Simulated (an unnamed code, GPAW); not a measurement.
# Accuracy in the optics of Mn2ZnAsP (model structure), part 2 of 2

Aim: to see which settings the spectrum of Mn2ZnAsP (model structure) depends on. The structure is a model built here, which may or may not match a known phase. It was built so: 1 of the 2 As atoms of the cell replaced by P in the P-3m1 structure of Mn2ZnAs2. The cell is first relaxed with the unnamed code.

GPAW 26.7.0; DFT, LDA, plane-wave PAW (GPAW data sets), scalar-relativistic, RPA, optical limit.

So far. Step 3 (Ground state): There are states at the Fermi level within the smearing, so the occupations stay smeared and the carriers get a Drude term.

## (7) A changed input

In this try the input is made faulty on purpose, to show what that does.

df.py reads:

```python
from gpaw.response.df import DielectricFunction

df = DielectricFunction('full.gpw', frequencies={'type': 'nonlinear', 'domega0': 0.03, 'omega2': 8},
                        ecut=50,
                        eta=0.15,
                        nbands=51,
                        rate=0.1,
                        intraband=False,
                        txt='df.txt')
for direction in ['x']:
    df.get_dielectric_function(xc='RPA', direction=direction, filename=f'df_{direction}.csv')
```

Run with:

```sh
> OMP_NUM_THREADS=1 python df.py
```

Numbers of over 12 decimals in the logs are rounded to 6 here.

The program printed:

```text
Using integrator: PointIntegrator
NonLinearFrequencyDescriptor(from 0.000 to 100.485 eV, 541 points)
Nonperiodic BCs:  [False False False]
Using integrator: PointIntegrator
NonLinearFrequencyDescriptor(from 0.000 to 100.485 eV, 541 points)
Nonperiodic BCs:  [False False False]

Calculating chi0 body with:
    Ground state adapter containing:
    Number of spins: 2
    Number of kpoints: 864
    Number of irreducible kpoints: 100
    Number of completely occupied states: 23
    Number of partially occupied states: 29

    Linear response parametrization:
    q_c: [0.0, 0.0, 0.0]
    Number of frequency points: 541
    Planewave cutoff: 50.0
    Number of bands: 51
    Number of planewaves: 55
    Broadening (eta): 0.15

Integrating chi0 body.

Symmetries of q_c:
    Direct symmetries (Uq -> q): 6
    Indirect symmetries (TUq -> q): 6
In total 12 allowed symmetries.

100 groups of equivalent kpoints. 88.425926% reduction.

Integral kind: spectral function

Calculating chi0 optical extensions with:
    Ground state adapter containing:
    Number of spins: 2
    Number of kpoints: 864
    Number of irreducible kpoints: 100
    Number of completely occupied states: 23
    Number of partially occupied states: 29

    Linear response parametrization:
    Number of frequency points: 541
    Planewave cutoff: 50.0
    Number of bands: 51
    Number of planewaves: 55
    Broadening (eta): 0.15
Integrating chi0 head and wings.

Symmetries of q_c:
    Direct symmetries (Uq -> q): 6
    Indirect symmetries (TUq -> q): 6
In total 12 allowed symmetries.

100 groups of equivalent kpoints. 88.425926% reduction.

Integral kind: spectral function wings
```

The run finished. A setting was moved off its sound value on purpose, so it serves as a test and not as the result.

The fault put into the input: the carriers' term left out of a metal.

The cure is to go back to the base run's input.

The runs together. The Im ε by photon energy; read off at these points:

```
photon energy (eV)  sound run  this run
                 1       33.6      31.2
                 2       23.0      22.7
                 3       13.4      13.3
                 4       8.78      8.74
                 5       7.81      7.79
                 6       7.62      7.61
                 7       4.10      4.09
                 8       5.03      5.02
                 9       4.20      4.20
                10       3.11      3.11
                11       2.16      2.16
                12       1.69      1.69
                13       1.43      1.43
                14       1.15      1.15
```

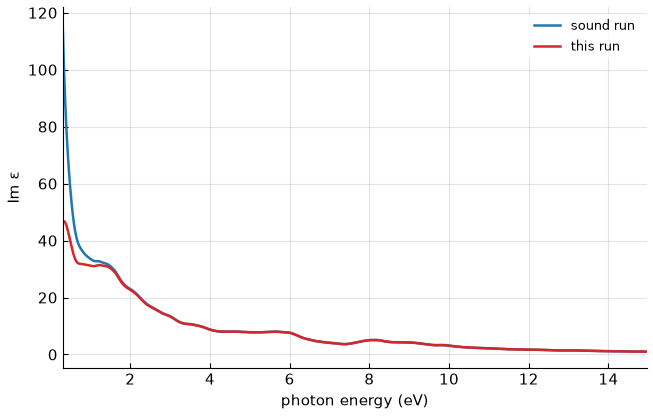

Im ε against photon energy.

## (8) Broadening, 0.02 eV

Only the lines' width or shape changes, not the transitions.

Edit df.py of step 7 so:

```diff
@@ -4,6 +4,5 @@
                         ecut=50,
-                        eta=0.15,
+                        eta=0.02,
                         nbands=51,
                         rate=0.1,
-                        intraband=False,
                         txt='df.txt')
```

Run with:

```sh
> OMP_NUM_THREADS=1 python df.py
```

The program printed:

```text
Using integrator: PointIntegrator
NonLinearFrequencyDescriptor(from 0.000 to 100.485 eV, 541 points)
Nonperiodic BCs:  [False False False]
Using integrator: PointIntegrator
NonLinearFrequencyDescriptor(from 0.000 to 100.485 eV, 541 points)
Nonperiodic BCs:  [False False False]
Using integrator: PointIntegrator

Calculating chi0 body with:
    Ground state adapter containing:
    Number of spins: 2
    Number of kpoints: 864
    Number of irreducible kpoints: 100
    Number of completely occupied states: 23
    Number of partially occupied states: 29

[...]
Integral kind: spectral function wings

Calculating drude chi0 with:
    Number of frequency points:541
    Plasma frequency decay rate: 0.1 eV

    Ground state adapter containing:
    Number of spins: 2
    Number of kpoints: 864
    Number of irreducible kpoints: 100
    Number of completely occupied states: 23
    Number of partially occupied states: 29

Symmetries of q_c:
    Direct symmetries (Uq -> q): 6
    Indirect symmetries (TUq -> q): 6
In total 12 allowed symmetries.

100 groups of equivalent kpoints. 88.425926% reduction.

Integral kind: intraband
Plasma frequency:
[[3.48-0.j 0.  +0.j 0.  +0.j]
 [0.  +0.j 3.48-0.j 0.  +0.j]
 [0.  +0.j 0.  +0.j 1.68-0.j]]
```

The Im ε has structure finer than the step of the table below, so its rows give means over 1 eV, whole bins alone (the curve runs from 0.305 to 15.0 eV). Peaks (eV: height): broadening, 0.02 eV 0.8: 42.2, 1.2: 40.6, 1.6: 37.0.

The runs together. Table of Im ε by photon energy; means over each step:

```
photon energy (eV)  base run  broadening, 0.02 eV
                 1      36.1                 38.3
                 2      23.3                 24.5
                 3      13.4                 13.3
                 4      9.04                 8.94
                 5      7.89                 7.95
                 6      7.13                 7.43
                 7      4.19                 3.86
                 8      4.65                 4.83
                 9      4.09                 4.14
                10      3.01                 2.99
                11      2.15                 2.10
                12      1.71                 1.69
                13      1.42                 1.40
                14      1.16                 1.13
```

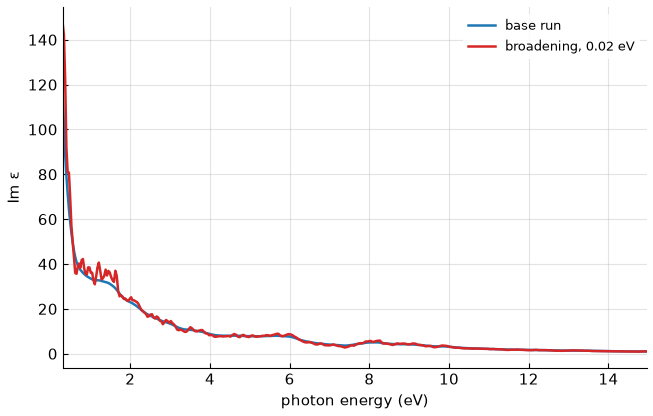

Im ε, plotted against photon energy.

## (9) Results

The carriers' damping of 0.1 eV is typed, not computed; it shapes the response at the lowest energies. The magnetic state comes from one start and need not be the lowest. In this version of GPAW the matrix elements of the optical limit are incomplete, which can lower ε − 1 by up to a tenth where first-row anions or d states rule, and shift it by more in d metals. GPAW's carrier term has the form −ωp²/(ω + i·rate)², which damps like twice the rate and fails at low energy, so the curves leave the lowest energies out. In the base run the sum runs over mesh points 0.18 Å⁻¹ apart with no interpolation, so peaks are partly noise of the mesh, and the Drude plasma energy, a sum over the Fermi surface, isn't converged.

[Machine, clock and banner lines and Python warnings are left out of the logs.]

[Logs are printed without paths, hosts, clocks, repeated set-up lines and the standing remarks that a program may print on its own settings, such as how far it seeks lower states.]

[Hosts, paths, dates, database ids (printed as entryN), source tags and the programs' standing remarks are cut or masked in the printed files.]
